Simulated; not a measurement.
**Phonons of TePb (Fm-3m) against volume**

Aim: how do the optical modes of TePb (Fm-3m) move with volume?

Method: DFT PBE, scalar-relativistic, plane waves, PAW; PAW set soft_1.

Experimental background.

For PbTe, rocksalt (melt-grown single-crystal fragment, about 42 um across, 125 K), “Correlated local dipoles in PbTe” (2017, arxiv:1709.02863) gives, by single-crystal x-ray diffraction: lattice constant a (cubic lattice constant a at 125 K) 6.4397 ± 0.0001 Å.

**1. The structure**

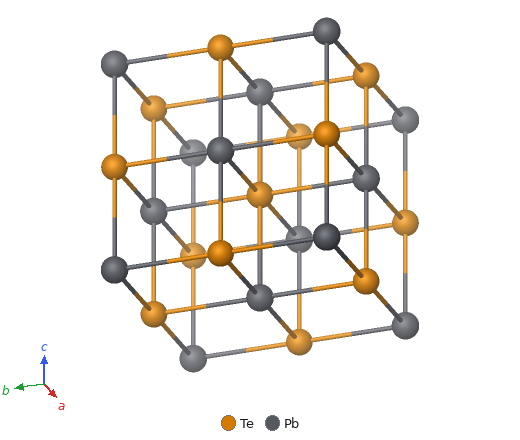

The cell as given, from a free direction (tellurium orange, lead dark grey). This picture shows the conventional cell, with its axes. Some periodic images of atoms are drawn too.

**2. Relaxation**

Harmonic phonons are second derivatives at a point where the forces vanish, and they are wanted at zero stress, so atoms and cell are relaxed first.

The input, input.yaml:

```yaml
crystal:
  lattice:
    - [0.0, 3.231, 3.231]
    - [3.231, 0.0, 3.231]
    - [3.231, 3.231, 0.0]
  atoms:
    - { symbol: Te, position: [0.5, 0.5, 0.5] }
    - { symbol: Pb, position: [0.0, 0.0, 0.0] }
kpoints:
  mp_grid: { grid: [8, 8, 8] }
hamiltonian:
  xc: pbe
  pseudopotentials: { kind: paw, paw: { folder: soft_1 } }
scf:
  occupations: { method: gaussian, width: 0.02 }
output:
  forces: true
  stress: true
  eigenvalues: true
  write_density: true
  write_potential: true
  elf: true
  volumetric_format: npy
relax:
  adjacent_minimum: "off"
  f_tol: 0.005
  max_steps: 80
  cell: { stress_tol: 0.05 }
```

Command:

```console
dft run input.yaml --threads 4 --pin off --max-ram 10240MiB --backend cpu --events-out ev --progress --plain --runs-dir out
```

Numbers of over 12 decimals in the logs are rounded to 6 here.

The program printed:

```text
Engine: dft, x86_64-unknown-linux-gnu
Pseudopotentials: kind: paw
Pseudopotential: Te, paw, valence charge 16, recommended cutoff 420 eV (normal), soft_1/Te.paw
Pseudopotential: Pb, paw, valence charge 14, recommended cutoff 420 eV (normal), soft_1/Pb.paw
Functional definition: PBE
  parameter kappa = 0.804
  parameter beta = 0.066725
  exchange = pbe_x(kappa = kappa, mu = beta*pi^2/3)
  correlation = pbe_c(beta = beta)
Crystal: 2 atoms, lattice volume = 67.459 Å³
Basis set: ecut = 420 eV, 1363 PW (Γ), exchange–correlation on 64×64×64 points (8 copies of the dense FFT grid, shifted against one another)
Bands: 19, of which v1, the nominal top of the filled ones, is band 15 counted from 1 (14 counted from 0)
Symmetry: 48 space group operations
Space group: Fm-3m (ITA 225), of the structure as read, at distance tolerance 4.1e-5 Å
k-points: 29 of 512
Non-local potential: Te, projectors of the file, l = 0: 2, l = 1: 2, l = 2: 2, l = 3: 1
Non-local potential: Pb, projectors of the file, l = 0: 2, l = 1: 2, l = 2: 2, l = 3: 1
PAW form: soft (Blöchl's): semilocal exchange-correlation on the pseudo side does not see the compensation charge
PAW one-centre angular grid: Te, 590 points (default); XC on 64 Gauss nodes
PAW one-centre angular grid: Pb, 590 points (default); XC on 64 Gauss nodes
Initial density: superposition of atomic densities (chi_scale 0.1, normalization cell, long waves kept (reshape's long-wave potential 0.00 eV rms))
Initial wavefunctions: pseudopotential atomic-orbital guess
Functional: x = pbe(κ = 0.804, μ = 0.219515), c = pbe(β = 0.066725)
SCF iter   1: F=—  HF=-18890.072270 eV  |F-HF|=—  |Δ(HF+E_count)|=         —  Δρ=2.54e-2  dr2=1.23e0  ethr=3.10e-3  ⟨swp⟩=7.8  Hψ=3180  notcnv=0
preconditioner: auto → none  [insulator: Δε(μ)=0.986 eV  Ē_g=14.256 eV  σ=0.020 eV  W_gap=1.00  n_scr=14 (ndim 8)  ℏωp=20.2 eV  f_vac=0.000  D(μ)=0.00/eV (n_scr^D=0)  ε∞_Penn≈3.0]
SCF iter   2: F=—  HF=-18889.708526 eV  |F-HF|=—  |Δ(HF+E_count)|=   3.64e-1  Δρ=8.85e-3  dr2=8.87e-2  ethr=3.10e-3  ⟨swp⟩=3.7  Hψ=1304  notcnv=0
SCF iter   3: F=—  HF=-18889.677533 eV  |F-HF|=—  |Δ(HF+E_count)|=   3.10e-2  Δρ=3.61e-3  dr2=6.64e-3  ethr=2.96e-4  ⟨swp⟩=3.2  Hψ=1369  notcnv=0
SCF iter   4: F=—  HF=-18889.678643 eV  |F-HF|=—  |Δ(HF+E_count)|=   1.11e-3  Δρ=6.49e-4  dr2=2.54e-4  ethr=2.21e-5  ⟨swp⟩=2.1  Hψ=767  notcnv=0
SCF iter   5: F=—  HF=-18889.678699 eV  |F-HF|=—  |Δ(HF+E_count)|=   5.59e-5  Δρ=9.47e-5  dr2=6.51e-6  ethr=8.47e-7  ⟨swp⟩=2.7  Hψ=943  notcnv=0
SCF iter   6: F=—  HF=-18889.678699 eV  |F-HF|=—  |Δ(HF+E_count)|=   6.35e-7  Δρ=2.27e-5  dr2=2.62e-7  ethr=2.17e-8  ⟨swp⟩=2.0  Hψ=854  notcnv=0
SCF iter   7: F=-18889.678700 eV  HF=-18889.678700 eV  |F-HF|=4.95e-9  |Δ(HF+E_count)|=   3.68e-7  Δρ=3.85e-6  dr2=7.74e-9  ethr=3.33e-10  ⟨swp⟩=11.5  Hψ=4332  notcnv=0
SCF 1 converged in 7 iterations: F = -18889.678700 eV  dr2 = 7.74e-9
  greatest PAW one-centre occupation: 0.998 electrons in one spin orbital (limit 2), on the Te atom at site 0 (counted from 0), in its partial waves of l = 2
relax step   1: F+E_penalty+E_count = -18889.67869958 eV  Δ(F+E_penalty+E_count) = +0.000e0 eV  max|allowed force component| = 1.874e-29 eV/Å  Δτ_max = 0.0000 Å  P = +2.143 GPa  Ω = 67.459 Å³  (7 SCF iters, dr2 threshold 1.00e-7 eV, accepted)
Crystal: 2 atoms, lattice volume = 71.874 Å³
Basis set: ecut = 420 eV, 1411 PW (Γ), exchange–correlation on 64×64×64 points (8 copies of the dense FFT grid, shifted against one another)
Initial density: handed on by an earlier stage of this run
Initial wavefunctions: those handed on with the density
iter 1 solved again at ethr=3.44e-6 eV; its pass at ethr=3.10e-3 eV (dr2=1.03e-3 eV) is discarded
SCF iter   1: F=—  HF=-18889.698267 eV  |F-HF|=—  |Δ(HF+E_count)|=         —  Δρ=9.43e-4  dr2=8.59e-4  ethr=3.44e-6  ⟨swp⟩=3.0  Hψ=4438  notcnv=0
preconditioner: auto → none  [insulator: Δε(μ)=0.863 eV  Ē_g=14.543 eV  σ=0.020 eV  W_gap=1.00  n_scr=14 (ndim 8)  ℏωp=19.6 eV  f_vac=0.027  D(μ)=0.00/eV (n_scr^D=0)  ε∞_Penn≈2.8]
SCF iter   2: F=—  HF=-18889.698360 eV  |F-HF|=—  |Δ(HF+E_count)|=   9.32e-5  Δρ=4.47e-4  dr2=1.91e-4  ethr=2.86e-6  ⟨swp⟩=1.4  Hψ=564  notcnv=0
SCF iter   3: F=—  HF=-18889.698455 eV  |F-HF|=—  |Δ(HF+E_count)|=   9.55e-5  Δρ=1.71e-4  dr2=4.59e-5  ethr=6.38e-7  ⟨swp⟩=3.0  Hψ=936  notcnv=0
SCF iter   4: F=—  HF=-18889.698444 eV  |F-HF|=—  |Δ(HF+E_count)|=   1.15e-5  Δρ=3.92e-5  dr2=1.08e-6  ethr=1.53e-7  ⟨swp⟩=2.6  Hψ=879  notcnv=0
SCF iter   5: F=-18889.698444 eV  HF=-18889.698444 eV  |F-HF|=2.89e-8  |Δ(HF+E_count)|=   4.14e-7  Δρ=8.70e-6  dr2=3.31e-8  ethr=6.67e-10  ⟨swp⟩=12.3  Hψ=4315  notcnv=0
SCF 2 converged in 5 iterations: F = -18889.698444 eV  dr2 = 3.31e-8
  Residual-converged pass: ⟨swp⟩=1.0  Hψ=668  notcnv=0  max |occ|·‖R‖ = 7.1e-9 eV (tolerance 1.0e-8 eV)  dr2=3.31e-8  dr2_onsite=4.89e-9  max |Δocc| = 1.3e-209
relax step   2: F+E_penalty+E_count = -18889.69844427 eV  Δ(F+E_penalty+E_count) = -1.974e-2 eV  max|allowed force component| = 8.809e-30 eV/Å  Δτ_max = 0.0000 Å  P = -0.510 GPa  Ω = 71.874 Å³  energy of the carried Pulay correction = -6.504e-4 eV  (5 SCF iters, dr2 threshold 2.00e-7 eV, accepted)
Crystal: 2 atoms, lattice volume = 70.982 Å³
iter 1 solved again at ethr=2.39e-7 eV; its pass at ethr=3.10e-3 eV (dr2=7.18e-5 eV) is discarded
SCF iter   1: F=—  HF=-18889.700124 eV  |F-HF|=—  |Δ(HF+E_count)|=         —  Δρ=1.79e-4  dr2=3.02e-5  ethr=2.39e-7  ⟨swp⟩=3.0  Hψ=3895  notcnv=0
preconditioner: auto → none  [insulator: Δε(μ)=0.836 eV  Ē_g=14.582 eV  σ=0.020 eV  W_gap=1.00  n_scr=14 (ndim 8)  ℏωp=19.7 eV  f_vac=0.019  D(μ)=0.00/eV (n_scr^D=0)  ε∞_Penn≈2.8]
SCF iter   2: F=—  HF=-18889.700128 eV  |F-HF|=—  |Δ(HF+E_count)|=   3.61e-6  Δρ=8.44e-5  dr2=6.54e-6  ethr=1.01e-7  ⟨swp⟩=1.1  Hψ=553  notcnv=0
SCF iter   3: F=—  HF=-18889.700130 eV  |F-HF|=—  |Δ(HF+E_count)|=   2.60e-6  Δρ=2.94e-5  dr2=1.23e-6  ethr=2.18e-8  ⟨swp⟩=2.9  Hψ=965  notcnv=0
SCF iter   4: F=-18889.700130 eV  HF=-18889.700130 eV  |F-HF|=2.43e-9  |Δ(HF+E_count)|=   3.09e-7  Δρ=8.06e-6  dr2=4.61e-8  ethr=6.67e-10  ⟨swp⟩=8.3  Hψ=4288  notcnv=0
SCF 3 converged in 4 iterations: F = -18889.700130 eV  dr2 = 4.61e-8
relax step   3: F+E_penalty+E_count = -18889.70013015 eV  Δ(F+E_penalty+E_count) = -1.686e-3 eV  max|allowed force component| = 1.022e-29 eV/Å  Δτ_max = 0.0000 Å  P = -0.045 GPa  Ω = 70.982 Å³  energy of the carried Pulay correction = -5.244e-4 eV  (4 SCF iters, dr2 threshold 2.00e-7 eV, accepted)
Initial wavefunctions: pseudopotential atomic-orbital guess (no wavefunctions were taken with the density)
iter 1 solved again at ethr=2.93e-7 eV; its pass at ethr=3.10e-3 eV (dr2=8.80e-5 eV) is discarded
SCF iter   1: F=—  HF=-18889.700556 eV  |F-HF|=—  |Δ(HF+E_count)|=         —  Δρ=9.92e-5  dr2=6.61e-7  ethr=2.93e-7  ⟨swp⟩=3.3  Hψ=4758  notcnv=0
preconditioner: auto → none  [insulator: Δε(μ)=0.837 eV  Ē_g=14.581 eV  σ=0.020 eV  W_gap=1.00  n_scr=14 (ndim 8)  ℏωp=19.7 eV  f_vac=0.019  D(μ)=0.00/eV (n_scr^D=0)  ε∞_Penn≈2.8]
SCF iter   2: F=—  HF=-18889.700620 eV  |F-HF|=—  |Δ(HF+E_count)|=   6.37e-5  Δρ=4.80e-5  dr2=1.16e-7  ethr=2.20e-9  ⟨swp⟩=2.0  Hψ=986  notcnv=0
SCF iter   3: F=—  HF=-18889.700640 eV  |F-HF|=—  |Δ(HF+E_count)|=   1.97e-5  Δρ=1.26e-5  dr2=1.12e-8  ethr=3.85e-10  ⟨swp⟩=3.0  Hψ=986  notcnv=0
SCF iter   4: F=—  HF=-18889.700641 eV  |F-HF|=—  |Δ(HF+E_count)|=   1.40e-6  Δρ=1.81e-6  dr2=2.28e-9  ethr=3.75e-11  ⟨swp⟩=2.0  Hψ=841  notcnv=0
SCF iter   5: F=—  HF=-18889.700641 eV  |F-HF|=—  |Δ(HF+E_count)|=   1.35e-8  Δρ=5.40e-7  dr2=5.74e-11  ethr=7.60e-12  ⟨swp⟩=2.4  Hψ=831  notcnv=0
SCF iter   6: F=-18889.700641 eV  HF=-18889.700641 eV  |F-HF|=7.28e-12  |Δ(HF+E_count)|=  9.82e-10  Δρ=4.11e-8  dr2=5.24e-13  ethr=1.00e-12  ⟨swp⟩=7.0  Hψ=2845  notcnv=0
SCF 4 converged in 6 iterations: F = -18889.700641 eV  dr2 = 5.24e-13
relax step   4: F+E_penalty+E_count = -18889.70064095 eV  Δ(F+E_penalty+E_count) = -5.108e-4 eV  max|allowed force component| = 1.328e-29 eV/Å  Δτ_max = 0.0000 Å  P = -0.047 GPa  Ω = 70.982 Å³  stress off target by 4.75e-2 GPa  SCF on the basis re-selected at this cell (its energy is not comparable with the rows above)  (6 SCF iters)
basis re-selected at this cell: Δ(F+E_penalty+E_count) = -5.108e-4 eV, ΔP = -0.003 GPa vs the last step (what re-selecting the basis moved, of the pressure what is left beyond the Pulay correction that the steps carried, after the strain that the cell walked since its last selection, with what the two solves' SCF thresholds leave and, on support functions, any second-order correction that the steps lacked; it is no m [...]
SCF converged after 6 iterations
Free energy (F): -18889.700641 eV
Harris-Foulkes:  -18889.700641 eV  (|F-HF|=7.28e-12)
Internal energy: -18889.700641 eV  (E = F + TS)
E sigma→0 (E₀):  -18889.700641 eV
Fermi energy:    8.396567 eV
--- Per-component energies (eV) ---
  E_band       = -333.077931
  E_kinetic    = 463.139445
  E_local      = -2791.544677  (includes V_loc(G=0)·N_el)
  E_nonlocal   = 371.318901
  E_hartree    = 1263.719574
  E_xc         = -328.126220
  E_vxc        = -239.505807  (∫ρ·V_xc dr)
  E_paw        = -15063.288587  (= ΣΔE_a)
  E_vpaw       = -663.925004  (= ΣTr[D̂ρ^β])
  E_aug_tail   = 0.000081  (compensation charges beyond the density's cutoff)
  E_ewald      = -2804.919157
  E_smearing   = -0.000000  (= −TS)
  E_closure    = -0.000000  (closes the sum)
  Σ components = -18889.700641   (vs F -18889.700641, Δ=0.00e0)
--- Forces (eV/Å), atoms counted from 1 ---
  atom   1  Te     0.00000000    -0.00000000     0.00000000
  atom   2  Pb    -0.00000000     0.00000000    -0.00000000
  max |Σ_I F_I| component: 2.39e-29 eV/Å
--- Stress (GPa, compression-positive) ---
       -0.047468      -0.000000      -0.000000
       -0.000000      -0.047468      -0.000000
       -0.000000      -0.000000      -0.047468
  P = ⅓ Tr σ = -0.0475 GPa (-0.475 kbar)
--- Band table (eV; the first three rows and the last of 29) ---
  k-point 0: bands = [... 11 lower, 2.2627, 6.8285, 6.8285, 6.8285, 12.0068, 12.0068, 12.0068, 13.9188]
  k-point 1: bands = [... 11 lower, 1.8967, 6.8659, 6.8659, 7.0196, 11.2707, 11.4583, 11.4583, 13.7636]
  k-point 2: bands = [... 11 lower, 1.0468, 6.9813, 6.9813, 7.3954, 10.1362, 10.4927, 10.4927, 14.0471]
  k-point 28: bands = [... 11 lower, 0.1778, 4.5523, 4.5523, 7.7046, 9.7113, 13.1888, 13.1888, 14.7381]
--- Relaxed structure (3 steps of the walk, 3 accepted, 1 SCFs on fresh bases) ---
  F+E_penalty+E_count = -18889.70064095 eV   max|allowed force component| = 1.328e-29 eV/Å   (the final SCF, on the basis selected at the relaxed cell)
  cell:  # Å, volume = 70.9820 Å³
    - [0, 3.286291, 3.286291]
    - [3.286291, 0, 3.286291]
    - [3.286291, 3.286291, 0]
  atoms:
    - { symbol: Te, position: [0.5, 0.5, 0.5] }
    - { symbol: Pb, position: [0, 0, 0] }
```

It took 2 s on 4 threads of INTEL XEON PLATINUM 8581C at 2.10GHz (Emerald Rapids), shared host; peak memory 0.45 GiB.

Relaxation path:

```csv
step,energy less that of the first step (eV),largest force component (eV/Å),pressure (GPa),volume (Å³)
1,0.0000,0.0000,2.14,67.46
2,-0.0197,0.0000,-0.51,71.87
3,-0.0214,0.0000,-0.04,70.98
4*,-0.0219,0.0000,-0.05,70.98
```

Relaxation steps marked * repeat the geometry before them on a plane-wave basis chosen anew for their cell, so energy and pressure can jump there.

The run keeps the 48 symmetry operations that it works with, so distortions that break them were not tested.

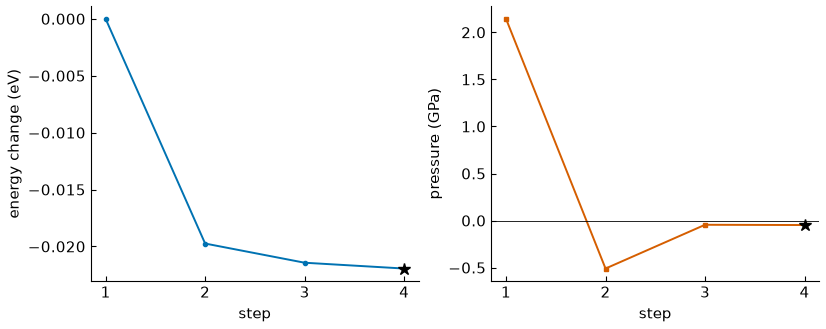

Energy and pressure along the relaxation. Stars mark steps on a basis chosen anew.

```
conventional cell, symmetrised  before  after  change
                         a (Å)   6.462  6.573  +1.7 %
                         b (Å)   6.462  6.573  +1.7 %
                         c (Å)   6.462  6.573  +1.7 %
              volume (Å³/atom)   33.73  35.49  +5.2 %
```

Final coordinates:

```xyz
2
Lattice="0.0000 3.2863 3.2863 3.2863 0.0000 3.2863 3.2863 3.2863 0.0000" Properties=species:S:1:pos:R:3 pbc="T T T"
Te    3.2863    3.2863    3.2863
Pb    0.0000    0.0000    0.0000
```

Numbers from this step:

* pressure: -0.04747 GPa
* gap on the k-mesh: 0.8368 eV
* volume per atom: 35.49 Å³

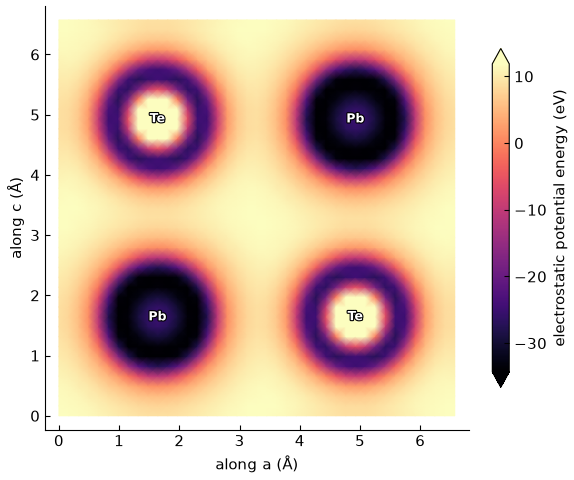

Electrostatic potential energy in the ac plane of the conventional cell at fractional y = 0.000, with atoms of Te and Pb within 0.2 Å of it. With pseudopotentials it is smooth inside the atoms' cores, unlike the true potential. The map starts off the cell's origin, so that atoms lie inside it.

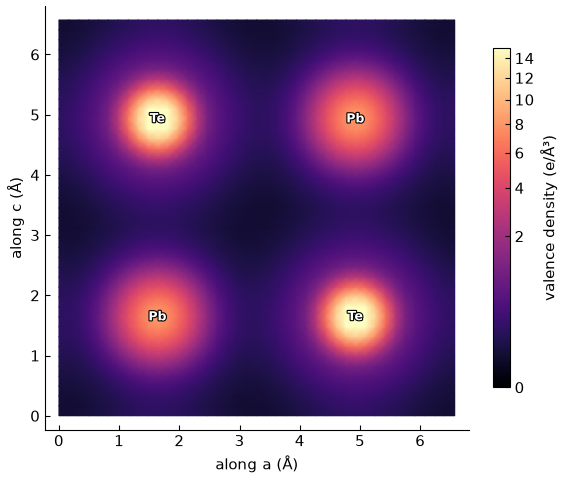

Valence density in the ac plane of the conventional cell at fractional y = 0.000, with atoms of Te and Pb within 0.2 Å of it. It is the smooth field of the valence electrons, not physical close to the nuclei. The map starts off the cell's origin, so that atoms lie inside it. The colour scale is stretched toward low values.

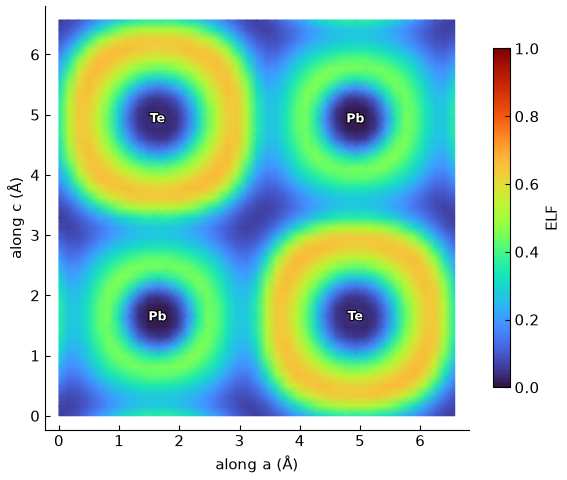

ELF in the ac plane of the conventional cell at fractional y = 0.000, with atoms of Te and Pb within 0.2 Å of it. It is the smooth field of the valence electrons, not physical close to the nuclei. The map starts off the cell's origin, so that atoms lie inside it.

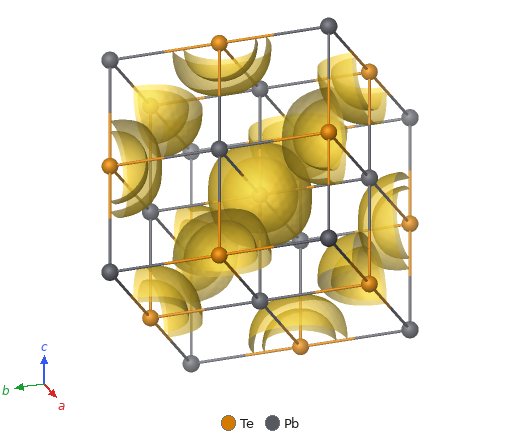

Surface of ELF = 0.59.

In this step the volume went from 33.73 to 35.49 Å³/atom.

**3. Tight relaxation**

A first tight relaxation and response on 8×8×8 k points, not shown, drew a warning on the mesh, so the tight relaxation is repeated on 16×16×16 points.

The input, input.yaml:

```yaml
crystal:
  lattice:
    - [0.0, 3.2847098189, 3.2847098189]
    - [3.2847098189, 0.0, 3.2847098189]
    - [3.2847098189, 3.2847098189, 0.0]
  atoms:
    - { symbol: Te, position: [0.5, 0.5, 0.5] }
    - { symbol: Pb, position: [0.0, 0.0, 0.0] }
kpoints:
  mp_grid: { grid: [16, 16, 16] }
hamiltonian:
  xc: pbe
  pseudopotentials: { kind: paw, paw: { folder: soft_1 } }
scf:
  occupations: { method: fixed }
output:
  forces: true
  stress: true
  eigenvalues: true
relax:
  adjacent_minimum: "off"
  f_tol: 0.001
  max_steps: 60
  cell: { stress_tol: 0.01 }
```

The program printed:

```text
[...]
Crystal: 2 atoms, lattice volume = 70.880 Å³
Basis set: ecut = 420 eV, 1411 PW (Γ), exchange–correlation on 64×64×64 points (8 copies of the dense FFT grid, shifted against one another)
Bands: 19, of which v1, the nominal top of the filled ones, is band 15 counted from 1 (14 counted from 0)
Symmetry: 48 space group operations
[...]
k-points: 145 of 4096
[...]
k-point 144: bands = [... 11 lower, 0.1956, 4.5647, 4.5647, 7.7243, 9.7323, 13.2122, 13.2122, 14.7627]
--- Relaxed structure (1 steps of the walk, 1 accepted, 1 SCFs on fresh bases) ---
[...]
cell:  # Å, volume = 70.8796 Å³
    - [0.0, 3.2847098189, 3.2847098189]
    - [3.2847098189, 0.0, 3.2847098189]
    - [3.2847098189, 3.2847098189, 0.0]
  atoms:
    - { symbol: Te, position: [0.500000, 0.500000, 0.500000] }
    - { symbol: Pb, position: [0.0, 0.0, 0.0] }
[key lines of the parts left out:]
SCF converged after 6 iterations
Free energy (F): -18889.700690 eV
Fermi energy:    8.000308 eV
P = ⅓ Tr σ = 0.0045 GPa (0.045 kbar)
```

The job ended after 3.7 s (4 threads; peak memory 0.55 GiB).

Little changed from the start: no atom moved by 0.005 Å and no cell edge by 0.1 %.

Numbers from this step:

```
pressure          : 0.004476 GPa
gap on the k-mesh : 0.8344 eV
volume per atom   : 35.44 Å³
```

The forces vanish by symmetry and the pressure is 0.004 GPa, within the tolerances set. The cell now holds 35.44 Å³/atom.

[end of part 1 of 3]

[Logs are printed without paths, hosts, clocks, repeated set-up lines and the standing remarks that a program may print on its own settings, such as how far it seeks lower states.]

[Hosts, paths, dates, database ids (printed as entryN), source tags and the programs' standing remarks are cut or masked in the printed files.]
